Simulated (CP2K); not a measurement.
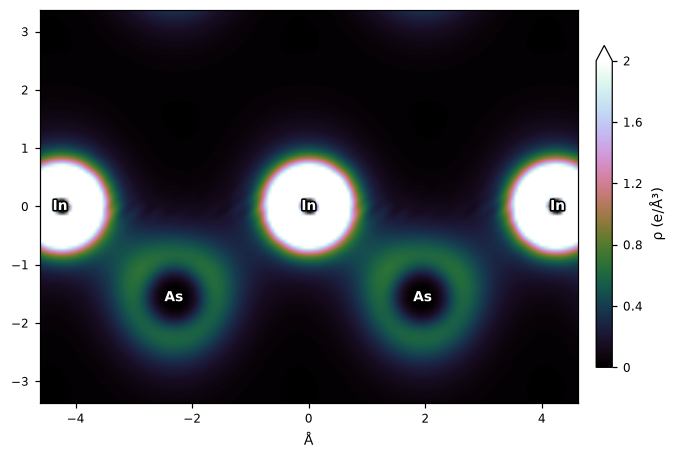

InAs. Valence pseudo-density on the (101̄) plane of the conventional cell.

Space group P1; changed on purpose from its base cell (atoms moved at random by about 0.15 A; method = GAPW); not relaxed (largest force 1.3 eV/Å); computed pressure about 6 GPa in this cell.

Theory: CP2K, Kohn-Sham DFT of a periodic cell, PBE, GTH-PBE with UZH-TZVP basis.

Core electrons are replaced by pseudopotentials, and the valence fields are smoothed inside the atomic spheres.

```yaml
crystal:
  lattice:
    - [2.13405, 1.23209, 3.48489]
    - [4.26810, 0.00000, 0.00000]
    - [2.13405, 3.69628, 0.00000]
  atoms:
    - { symbol: In, position: [0.99897, 0.00822, 0.00356] }
    - { symbol: As, position: [0.73207, 0.72497, 0.75207] }
```

Question: Describe what can be read from this map.

Answer:
- Atoms in the plane: In and As.
- In–As (2.50 Å): ρ is about 0.47 e/Å³ halfway.
- In–As (2.79 Å): the density is about 0.31 e/Å³ at the midpoint.
- Between the atoms the lowest density in this plane is 0.01 e/Å³.

Time and hardware: the PBE single point behind this (2 atoms in its input) took 74 s of wall time on one thread of Arm Neoverse V1. The command was `OMP_NUM_THREADS=1 cp2k.psmp -i inas_scf.inp -o inas_scf.out`. The host was shared with other jobs.
